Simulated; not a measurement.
# CuNi3: magnetic order and moments

Aim, for CuNi3: find which magnetic order is lowest.

Method: DFT PBE, scalar-relativistic, plane waves, PAW.

### 1 The starting structure

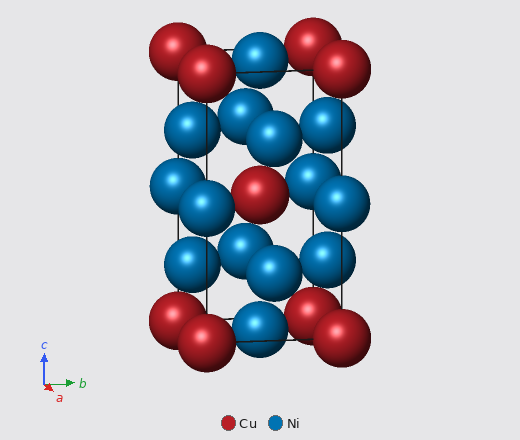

The starting structure, seen slightly off an axis (copper red, nickel blue). Atoms on the faces are drawn again on the opposite ones. The cell drawn here is the conventional one.

As a file:

```cif
data_structure
_symmetry_space_group_name_H-M 'P 1'
_symmetry_Int_Tables_number 1
_cell_length_a 4.2666
_cell_length_b 4.2666
_cell_length_c 4.2666
_cell_angle_alpha 131.387
_cell_angle_beta 131.387
_cell_angle_gamma 71.199
_cell_volume 42.80
loop_
_atom_site_label
_atom_site_type_symbol
_atom_site_fract_x
_atom_site_fract_y
_atom_site_fract_z
_atom_site_occupancy
Cu1 Cu 0.00000 0.00000 0.00000 1
Ni1 Ni 0.75000 0.25000 0.50000 1
Ni2 Ni 0.25000 0.75000 0.50000 1
Ni3 Ni 0.50000 0.50000 0.00000 1
```

The structure comes from the Materials Project (structure only); it is used as listed.

### 2 The base input

input.yaml

```yaml
crystal:
  lattice:
    - [-1.75621184, 1.75621184, 3.46917857]
    - [1.75621184, -1.75621184, 3.46917857]
    - [1.75621184, 1.75621184, -3.46917857]
  atoms:
    - { symbol: Cu, position: [0.0, 0.0, 0.0] }
    - { symbol: Ni, position: [0.75, 0.25, 0.5], spin: 0.59 }
    - { symbol: Ni, position: [0.25, 0.75, 0.5], spin: 0.59 }
    - { symbol: Ni, position: [0.5, 0.5, 0.0], spin: 0.64 }
basis:
  ecutwfc: 420
kpoints:
  mp_grid: { grid: [16, 16, 16] }
hamiltonian:
  xc: pbe
scf:
  occupations: { method: gaussian, width: 0.1 }
output:
  forces: true
  stress: true
  eigenvalues: true
  populations: true
magnetization:
  spin_polarized: true
```

It was run beforehand and gave: -6036.0446 eV/atom at zero smearing, pressure 7.72 GPa, largest force 0.000 eV/Å, no gap on the mesh, site moments Ni +0.53 (×2), Ni +0.57 μB, in 16 SCF cycles and 2.1 min.

### 3 Relaxation, start: no spin polarisation

input.yaml

```yaml
crystal:
  lattice:
    - [-1.75621184, 1.75621184, 3.46917857]
    - [1.75621184, -1.75621184, 3.46917857]
    - [1.75621184, 1.75621184, -3.46917857]
  atoms:
    - { symbol: Cu, position: [0.0, 0.0, 0.0] }
    - { symbol: Ni, position: [0.75, 0.25, 0.5] }
    - { symbol: Ni, position: [0.25, 0.75, 0.5] }
    - { symbol: Ni, position: [0.5, 0.5, 0.0] }
basis:
  ecutwfc: 420
kpoints:
  mp_grid: { grid: [16, 16, 16] }
hamiltonian:
  xc: pbe
scf:
  occupations: { method: gaussian, width: 0.1 }
  lower_state_search: "off"
output:
  forces: true
  stress: true
  eigenvalues: true
relax:
  adjacent_minimum: "off"
  f_tol: 0.01
  max_steps: 60
  cell: { stress_tol: 0.05 }
```

Command:

```sh
> dft run input.yaml --threads 1 --pin off --max-ram 2560MiB --backend cpu --events-out ev --progress --plain --runs-dir out
```

The log of the run:

```text
Warning: RAYON_NUM_THREADS=1 ignored (pool sized by the plan → 1); use --threads N
Engine: dft, aarch64-unknown-linux-gnu
Pseudopotentials: kind: paw
Pseudopotential: Cu, paw, valence charge 19, recommended cutoff 420 eV (normal), Cu.paw
Pseudopotential: Ni, paw, valence charge 18, recommended cutoff 420 eV (normal), Ni.paw
Functional definition: PBE
  parameter kappa = 0.804
  parameter beta = 0.06672455060314922
  exchange = pbe_x(kappa = kappa, mu = beta*pi^2/3)
  correlation = pbe_c(beta = beta)
Crystal: 4 atoms, lattice volume = 42.800 Å³
Basis set: ecut = 420 eV, 819 PW (Γ), exchange–correlation on 60×60×60 points (8 copies of the dense FFT grid, shifted against one another)
Bands: 44, of which v1, the nominal top of the filled ones, is band 37 counted from 1 (36 counted from 0)
Symmetry: 16 space group operations
Space group: I4/mmm (ITA 139), of the structure as read, at distance tolerance 3.5e-5 Å
k-points: 349 of 4096
Non-local potential: Cu, projectors of the file, l = 0: 3, l = 1: 2, l = 2: 3, l = 3: 1
Non-local potential: Ni, projectors of the file, l = 0: 3, l = 1: 2, l = 2: 3, l = 3: 1
PAW form: soft (Blöchl's): semilocal exchange-correlation on the pseudo side does not see the compensation charge
PAW one-centre angular grid: Cu, 590 points (default); XC on 64 Gauss nodes
PAW one-centre angular grid: Ni, 590 points (default); XC on 64 Gauss nodes
Initial density: superposition of atomic densities (neutral atoms: chi_scale 0, normalization atom), corrected by the library's trained network
Initial wavefunctions: pseudopotential atomic-orbital guess
Functional: x = pbe(κ = 0.804, μ = 0.2195149727645171), c = pbe(β = 0.06672455060314922)
SCF iter   1: F=—  HF=-24144.103559 eV  |F-HF|=—  |Δ(HF+E_count)|=         —  Δρ=6.08e-3  dr2=5.74e-3  ethr=1.77e-3  ⟨swp⟩=5.4  Hψ=46731  notcnv=0  defer=176
preconditioner: auto → Kerker (q_TF=auto, 2.982 Å⁻¹)  [metal: Δε(μ)=0.002 eV  Ē_g=8.573 eV  σ=0.100 eV  W_gap=0.01  n_scr=14 (ndim 8)  ℏωp=36.3 eV  f_vac=0.000  D(μ)=9.66/eV (n_scr^D=186)]
SCF iter   2: F=—  HF=-24144.102779 eV  |F-HF|=—  |Δ(HF+E_count)|=   7.80e-4  Δρ=2.10e-3  dr2=7.84e-4  ethr=7.87e-6  ⟨swp⟩=2.0  Hψ=29860  notcnv=0  defer=182
SCF iter   3: F=—  HF=-24144.102758 eV  |F-HF|=—  |Δ(HF+E_count)|=   2.19e-5  Δρ=8.08e-4  dr2=2.21e-4  ethr=1.07e-6  ⟨swp⟩=1.1  Hψ=15164  notcnv=0  defer=182
SCF iter   4: F=—  HF=-24144.102743 eV  |F-HF|=—  |Δ(HF+E_count)|=   1.47e-5  Δρ=1.79e-4  dr2=1.17e-5  ethr=3.03e-7  ⟨swp⟩=1.5  Hψ=15830  notcnv=0  defer=182
SCF iter   5: F=—  HF=-24144.102740 eV  |F-HF|=—  |Δ(HF+E_count)|=   2.67e-6  Δρ=7.45e-5  dr2=2.99e-6  ethr=1.60e-8  ⟨swp⟩=2.0  Hψ=27096  notcnv=0  defer=182
SCF iter   6: F=—  HF=-24144.102739 eV  |F-HF|=—  |Δ(HF+E_count)|=   6.76e-7  Δρ=4.72e-5  dr2=8.20e-7  ethr=4.10e-9  ⟨swp⟩=2.0  Hψ=21249  notcnv=0  defer=182
SCF iter   7: F=—  HF=-24144.102740 eV  |F-HF|=—  |Δ(HF+E_count)|=   5.62e-8  Δρ=1.55e-5  dr2=1.18e-7  ethr=1.12e-9  ⟨swp⟩=2.2  Hψ=19740  notcnv=0  defer=182
SCF iter   8: F=-24144.102740 eV  HF=-24144.102740 eV  |F-HF|=1.80e-8  |Δ(HF+E_count)|=   1.28e-8  Δρ=7.21e-6  dr2=1.98e-8  ethr=1.37e-10  ⟨swp⟩=7.6  Hψ=60823  notcnv=0
SCF 1 converged in 8 iterations: F = -24144.102740 eV  dr2 = 1.98e-8
relax step   1: F+E_penalty+E_count = -24144.10273951 eV  Δ(F+E_penalty+E_count) = +0.000e0 eV  max|allowed force component| = 1.355e-19 eV/Å  Δτ_max = 0.0000 Å  P = +7.003 GPa  Ω = 42.800 Å³  (8 SCF iters, dr2 threshold 1.00e-7 eV, accepted)
Crystal: 4 atoms, lattice volume = 43.514 Å³
Initial density: handed on by an earlier stage of this run
Initial wavefunctions: those handed on with the density
iter 1 solved again at ethr=2.73e-5 eV; its pass at ethr=3.10e-3 eV (dr2=1.99e-2 eV) is discarded
SCF iter   1: F=—  HF=-24144.129501 eV  |F-HF|=—  |Δ(HF+E_count)|=         —  Δρ=7.28e-3  dr2=1.95e-2  ethr=2.73e-5  ⟨swp⟩=1.1  Hψ=61640  notcnv=0
preconditioner: auto → Kerker (q_TF=auto, 2.974 Å⁻¹)  [metal: Δε(μ)=0.002 eV  Ē_g=8.454 eV  σ=0.100 eV  W_gap=0.01  n_scr=14 (ndim 8)  ℏωp=36.0 eV  f_vac=0.000  D(μ)=9.91/eV (n_scr^D=186)]
SCF iter   2: F=—  HF=-24144.127303 eV  |F-HF|=—  |Δ(HF+E_count)|=   2.20e-3  Δρ=1.57e-3  dr2=1.74e-3  ethr=2.68e-5  ⟨swp⟩=1.9  Hψ=16354  notcnv=0
SCF iter   3: F=—  HF=-24144.126853 eV  |F-HF|=—  |Δ(HF+E_count)|=   4.51e-4  Δρ=1.11e-3  dr2=8.44e-4  ethr=2.38e-6  ⟨swp⟩=1.9  Hψ=17550  notcnv=0
SCF iter   4: F=—  HF=-24144.126736 eV  |F-HF|=—  |Δ(HF+E_count)|=   1.17e-4  Δρ=3.10e-4  dr2=3.60e-5  ethr=1.16e-6  ⟨swp⟩=2.0  Hψ=17505  notcnv=0
SCF iter   5: F=—  HF=-24144.126747 eV  |F-HF|=—  |Δ(HF+E_count)|=   1.13e-5  Δρ=9.73e-5  dr2=3.73e-6  ethr=4.94e-8  ⟨swp⟩=2.0  Hψ=27057  notcnv=0
SCF iter   6: F=—  HF=-24144.126747 eV  |F-HF|=—  |Δ(HF+E_count)|=   1.63e-7  Δρ=4.85e-5  dr2=9.05e-7  ethr=5.11e-9  ⟨swp⟩=2.0  Hψ=22498  notcnv=0
SCF iter   7: F=-24144.126746 eV  HF=-24144.126746 eV  |F-HF|=1.10e-8  |Δ(HF+E_count)|=   1.59e-7  Δρ=6.91e-6  dr2=2.22e-8  ethr=5.48e-10  ⟨swp⟩=5.1  Hψ=63430  notcnv=0
SCF 2 converged in 7 iterations: F = -24144.126746 eV  dr2 = 2.22e-8
relax step   2: F+E_penalty+E_count = -24144.12674645 eV  Δ(F+E_penalty+E_count) = -2.401e-2 eV  max|allowed force component| = 6.939e-18 eV/Å  Δτ_max = 0.0000 Å  P = +3.511 GPa  Ω = 43.514 Å³  energy of the carried Pulay correction = -3.645e-4 eV  (7 SCF iters, dr2 threshold 4.00e-7 eV, accepted)
Crystal: 4 atoms, lattice volume = 44.273 Å³
iter 1 solved again at ethr=3.06e-5 eV; its pass at ethr=3.10e-3 eV (dr2=2.23e-2 eV) is discarded
SCF iter   1: F=—  HF=-24144.139450 eV  |F-HF|=—  |Δ(HF+E_count)|=         —  Δρ=7.70e-3  dr2=2.22e-2  ethr=3.06e-5  ⟨swp⟩=1.4  Hψ=63046  notcnv=0
preconditioner: auto → Kerker (q_TF=auto, 2.965 Å⁻¹)  [metal: Δε(μ)=0.001 eV  Ē_g=8.314 eV  σ=0.100 eV  W_gap=0.00  n_scr=14 (ndim 8)  ℏωp=35.7 eV  f_vac=0.000  D(μ)=9.99/eV (n_scr^D=186)]
SCF iter   2: F=—  HF=-24144.136979 eV  |F-HF|=—  |Δ(HF+E_count)|=   2.47e-3  Δρ=1.69e-3  dr2=2.03e-3  ethr=3.05e-5  ⟨swp⟩=1.9  Hψ=17085  notcnv=0
SCF iter   3: F=—  HF=-24144.136438 eV  |F-HF|=—  |Δ(HF+E_count)|=   5.41e-4  Δρ=1.21e-3  dr2=1.01e-3  ethr=2.78e-6  ⟨swp⟩=2.1  Hψ=21408  notcnv=0
SCF iter   4: F=—  HF=-24144.136299 eV  |F-HF|=—  |Δ(HF+E_count)|=   1.39e-4  Δρ=3.25e-4  dr2=4.62e-5  ethr=1.39e-6  ⟨swp⟩=2.1  Hψ=17719  notcnv=0
SCF iter   5: F=—  HF=-24144.136313 eV  |F-HF|=—  |Δ(HF+E_count)|=   1.45e-5  Δρ=1.12e-4  dr2=4.20e-6  ethr=6.32e-8  ⟨swp⟩=2.0  Hψ=27177  notcnv=0
SCF iter   6: F=—  HF=-24144.136313 eV  |F-HF|=—  |Δ(HF+E_count)|=   3.83e-7  Δρ=4.45e-5  dr2=1.00e-6  ethr=5.75e-9  ⟨swp⟩=2.0  Hψ=22412  notcnv=0
SCF iter   7: F=-24144.136313 eV  HF=-24144.136313 eV  |F-HF|=2.06e-8  |Δ(HF+E_count)|=   8.87e-8  Δρ=9.07e-6  dr2=3.07e-8  ethr=5.48e-10  ⟨swp⟩=5.1  Hψ=63569  notcnv=0
SCF 3 converged in 7 iterations: F = -24144.136313 eV  dr2 = 3.07e-8
relax step   3: F+E_penalty+E_count = -24144.13631293 eV  Δ(F+E_penalty+E_count) = -9.566e-3 eV  max|allowed force component| = 6.505e-19 eV/Å  Δτ_max = 0.0000 Å  P = +0.139 GPa  Ω = 44.273 Å³  energy of the carried Pulay correction = -7.463e-4 eV  (7 SCF iters, dr2 threshold 4.00e-7 eV, accepted)
[... 12 lines left out ...]
relax step   4: F+E_penalty+E_count = -24144.13660714 eV  Δ(F+E_penalty+E_count) = -2.942e-4 eV  max|allowed force component| = 5.285e-19 eV/Å  Δτ_max = 0.0000 Å  P = -0.101 GPa  Ω = 44.330 Å³  energy of the carried Pulay correction = -7.752e-4 eV  (6 SCF iters, dr2 threshold 4.00e-7 eV, accepted)
[... 11 lines left out ...]
relax step   5: F+E_penalty+E_count = -24144.13677874 eV  Δ(F+E_penalty+E_count) = -1.716e-4 eV  max|allowed force component| = 1.003e-18 eV/Å  Δτ_max = 0.0000 Å  P = +0.001 GPa  Ω = 44.305 Å³  energy of the carried Pulay correction = -7.640e-4 eV  (6 SCF iters, dr2 threshold 1.30e-7 eV, accepted)
Initial wavefunctions: pseudopotential atomic-orbital guess (no wavefunctions were taken with the density)
iter 1 solved again at ethr=2.08e-8 eV; its pass at ethr=3.10e-3 eV (dr2=1.51e-5 eV) is discarded
SCF iter   1: F=—  HF=-24144.136111 eV  |F-HF|=—  |Δ(HF+E_count)|=         —  Δρ=1.10e-3  dr2=1.13e-5  ethr=2.08e-8  ⟨swp⟩=3.6  Hψ=92394  notcnv=0
preconditioner: auto → Kerker (q_TF=auto, 2.965 Å⁻¹)  [metal: Δε(μ)=0.002 eV  Ē_g=8.291 eV  σ=0.100 eV  W_gap=0.01  n_scr=14 (ndim 8)  ℏωp=35.7 eV  f_vac=0.000  D(μ)=10.02/eV (n_scr^D=194)]
SCF iter   2: F=—  HF=-24144.137063 eV  |F-HF|=—  |Δ(HF+E_count)|=   9.52e-4  Δρ=5.62e-4  dr2=3.11e-6  ethr=1.55e-8  ⟨swp⟩=1.0  Hψ=15356  notcnv=0
SCF iter   3: F=—  HF=-24144.137399 eV  |F-HF|=—  |Δ(HF+E_count)|=   3.37e-4  Δρ=2.00e-5  dr2=3.56e-8  ethr=4.26e-9  ⟨swp⟩=1.0  Hψ=15356  notcnv=0
SCF iter   4: F=—  HF=-24144.137400 eV  |F-HF|=—  |Δ(HF+E_count)|=   1.96e-7  Δρ=4.36e-6  dr2=6.77e-9  ethr=4.87e-11  ⟨swp⟩=2.0  Hψ=28186  notcnv=0
SCF iter   5: F=—  HF=-24144.137400 eV  |F-HF|=—  |Δ(HF+E_count)|=  6.77e-10  Δρ=1.13e-6  dr2=3.82e-10  ethr=9.28e-12  ⟨swp⟩=2.1  Hψ=18739  notcnv=0
SCF iter   6: F=—  HF=-24144.137400 eV  |F-HF|=—  |Δ(HF+E_count)|=  2.76e-10  Δρ=5.76e-7  dr2=8.87e-11  ethr=1.00e-12  ⟨swp⟩=5.0  Hψ=59637  notcnv=0
SCF iter   7: F=-24144.137400 eV  HF=-24144.137400 eV  |F-HF|=3.64e-12  |Δ(HF+E_count)|=  3.27e-11  Δρ=1.58e-7  dr2=5.96e-12  ethr=1.00e-12  ⟨swp⟩=4.0  Hψ=53915  notcnv=0
SCF 6 converged in 7 iterations: F = -24144.137400 eV  dr2 = 5.96e-12
relax step   6: F+E_penalty+E_count = -24144.13739957 eV  Δ(F+E_penalty+E_count) = -6.208e-4 eV  max|allowed force component| = 1.762e-19 eV/Å  Δτ_max = 0.0000 Å  P = -0.020 GPa  Ω = 44.305 Å³  stress off target by 2.84e-2 GPa  SCF on the basis re-selected at this cell (its energy is not comparable with the rows above)  (7 SCF iters)
basis re-selected at this cell: Δ(F+E_penalty+E_count) = -6.208e-4 eV, ΔP = -0.021 GPa vs the last step (what re-selecting the basis moved, of the pressure what is left beyond the Pulay correction that the steps carried, after the strain that the cell walked since its last selection, with what the two solves' SCF thresholds leave and, on support functions, any second-order correction that the steps lacked; it is no measure of the basis error at this ecutwfc). This SCF's stress stands 2.84e-2 GPa from its target on what of the cell is left free (relax.cell.stress_tol is 5.00e-2 GPa) and its largest allowed force component is 1.76e-19 eV/Å (relax.f_tol is 1.00e-2 eV/Å): within both
SCF converged after 7 iterations
Free energy (F): -24144.137400 eV
Harris-Foulkes:  -24144.137400 eV  (|F-HF|=3.64e-12)
Internal energy: -24144.087295 eV  (E = F + TS)
E sigma→0 (E₀):  -24144.112347 eV
Entropy (-TS):   -0.050104 eV (-12.526 meV/atom)
Fermi energy:    17.620489 eV
--- Per-component energies (eV) ---
  E_band       = -1203.947516
  E_kinetic    = 1147.868416
  E_local      = -14345.665017  (includes V_loc(G=0)·N_el)
  E_nonlocal   = 2298.303281
  E_hartree    = 6084.519196
  E_xc         = -343.937147
  E_vxc        = -443.597178  (∫ρ·V_xc dr)
  E_paw        = -6553.265161  (= ΣΔE_a)
  E_vpaw       = -2029.896875  (= ΣTr[D̂ρ^β])
  E_aug_tail   = 0.001587  (compensation charges beyond the density's cutoff)
  E_ewald      = -12431.912450
  E_smearing   = -0.050104  (= −TS)
  E_closure    = -0.000000  (closes the sum)
  Σ components = -24144.137400   (vs F -24144.137400, Δ=0.00e0)
--- Forces (eV/Å), atoms counted from 1 ---
  atom   1  Cu     0.00000000     0.00000000     0.00000000
  atom   2  Ni     0.00000000     0.00000000     0.00000000
  atom   3  Ni     0.00000000    -0.00000000     0.00000000
  atom   4  Ni     0.00000000     0.00000000     0.00000000
  max |Σ_I F_I| component: 1.63e-19 eV/Å
--- Stress (GPa, compression-positive) ---
       -0.028444       0.000000      -0.000000
        0.000000      -0.028444       0.000000
        0.000000       0.000000      -0.002853
  P = ⅓ Tr σ = -0.0199 GPa (-0.199 kbar)
--- Band table (eV; the first three rows and the last of 349) ---
  k-point 0: bands = ["-94.7778", "-85.2618", "-85.2268", "-85.2129", "-52.1563", "-52.1382", "-52.1382", "-45.7244", "-45.6940", "-45.6940", "-45.6496", "-45.6496", "-45.5794", "-45.5794", "-45.5762", "-45.5579", "8.6340", "13.2249", "13.7751", "13.8733", "14.3245", "14.5178", "14.5178", "15.1535", "15.1535", "15.5199", "15.7193", "15.7193", "15.9958", "16.5958", "16.9099", "16.9183", "17.3432", "17.4801", "17.6222", "17.6222", "17.8821", "19.8655", "25.2185", "25.2185", "25.2812", "25.2812", "26.5069", "27.4025"]
  k-point 1: bands = ["-94.7778", "-85.2615", "-85.2267", "-85.2133", "-52.1563", "-52.1382", "-52.1382", "-45.7264", "-45.6914", "-45.6899", "-45.6507", "-45.6501", "-45.5834", "-45.5826", "-45.5721", "-45.5585", "8.7350", "13.2760", "13.8051", "13.9120", "14.3663", "14.4688", "14.5429", "15.0568", "15.1895", "15.5498", "15.6974", "15.7239", "16.0027", "16.5742", "16.9060", "16.9197", "17.3068", "17.3765", "17.4391", "17.5957", "17.8282", "20.2157", "24.4906", "24.5765", "24.8735", "24.9893", "26.5437", "28.2346"]
  k-point 2: bands = ["-94.7778", "-85.2606", "-85.2264", "-85.2145", "-52.1562", "-52.1384", "-52.1382", "-45.7313", "-45.6849", "-45.6779", "-45.6536", "-45.6518", "-45.5944", "-45.5856", "-45.5664", "-45.5603", "9.0347", "13.4211", "13.8901", "14.0267", "14.3241", "14.4928", "14.6076", "14.8086", "15.2942", "15.6229", "15.6415", "15.7461", "15.9906", "16.5142", "16.8628", "16.8862", "16.9166", "17.2366", "17.3249", "17.5028", "17.7271", "21.0202", "23.2876", "23.3827", "24.2962", "24.4616", "26.6236", "29.2737"]
  k-point 348: bands = ["-94.7779", "-85.2541", "-85.2345", "-85.2129", "-52.1559", "-52.1383", "-52.1383", "-45.7154", "-45.7154", "-45.6869", "-45.6150", "-45.6150", "-45.5978", "-45.5926", "-45.5926", "-45.5749", "11.3952", "11.5995", "13.1583", "13.3099", "13.7763", "13.7763", "14.3416", "14.9098", "15.5843", "16.0533", "16.0533", "16.2915", "16.5889", "16.7647", "16.7647", "17.3146", "17.3170", "17.3264", "17.6514", "17.6661", "17.6661", "17.8810", "20.0156", "20.0156", "26.6282", "26.7659", "31.9138", "32.1262"]
--- Relaxed structure (5 steps of the walk, 5 accepted, 1 SCFs on fresh bases) ---
  F+E_penalty+E_count = -24144.13739957 eV   max|allowed force component| = 1.762e-19 eV/Å   (the final SCF, on the basis selected at the relaxed cell)
  cell:  # Å, volume = 44.3051 Å³
    - [-1.7653276048052646, 1.7653276048052646, 3.5542079605040744]
    - [1.7653276048052646, -1.7653276048052646, 3.5542079605040744]
    - [1.7653276048052646, 1.7653276048052646, -3.5542079605040744]
  atoms:
    - { symbol: Cu, position: [5.293161609697163e-36, -7.73429585023957e-35, -6.858008153802879e-35] }
    - { symbol: Ni, position: [0.7500000000000001, 0.24999999999999997, 0.5000000000000001] }
    - { symbol: Ni, position: [0.24999999999999997, 0.7500000000000001, 0.5000000000000001] }
    - { symbol: Ni, position: [0.5, 0.5, -2.497272890838651e-34] }
```

Wall time 2.8 min (1 thread of Arm Neoverse V2, shared host); peak memory 0.73 GiB.

Step by step:

| step | E - E(step 1) (eV/cell) | largest force component (eV/Å) | pressure (GPa) | volume (Å³) |
| --- | --- | --- | --- | --- |
| 1 | 0.0000 | 0.0000 | 7.00 | 42.80 |
| 2 | -0.0240 | 0.0000 | 3.51 | 43.51 |
| 3 | -0.0336 | 0.0000 | 0.14 | 44.27 |
| 4 | -0.0339 | 0.0000 | -0.10 | 44.33 |
| 5 | -0.0340 | 0.0000 | 0.00 | 44.31 |
| 6 | -0.0347 | 0.0000 | -0.02 | 44.31 |

Step 1 is the start. Step 6 repeats the geometry before it on a plane-wave basis chosen anew for that cell, so its energy need not be comparable with the rows above.

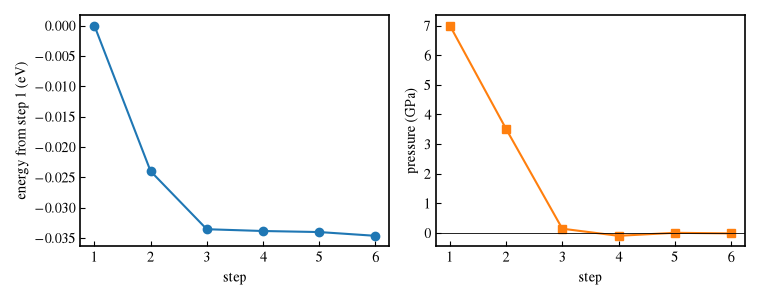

Energy and pressure along the relaxation.

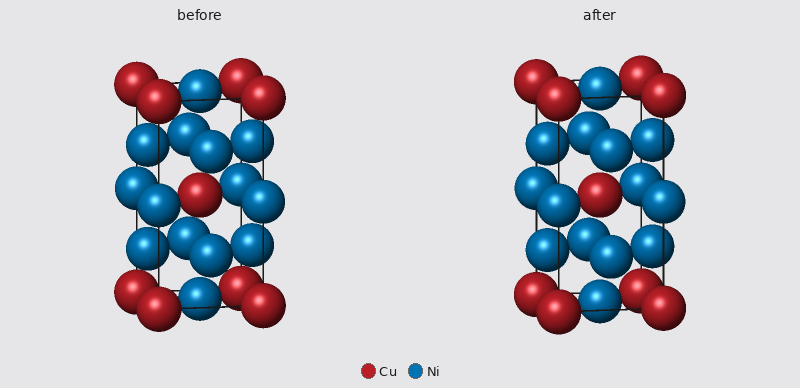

Before and after, at one scale.

Lengths and angles in the start's conventional setting:

|  | before | after | change |
| --- | --- | --- | --- |
| a (Å) | 3.512 | 3.531 | +0.5 % |
| b (Å) | 3.512 | 3.531 | +0.5 % |
| c (Å) | 6.938 | 7.108 | +2.5 % |
| volume (Å³/atom) | 10.70 | 11.08 | +3.5 % |
| shortest distance (Å) | 2.468 | 2.497 | +1.1 % |
| space group (0.01 Å) | I4/mmm | I4/mmm | same |

Forces and stress were held to the start's 16 operations: a distortion of lower symmetry was not tested.

This run gives -6036.0281 eV/atom at zero smearing, volume 11.08 Å³/atom and no gap on the mesh.

[end of part 1 of 2]
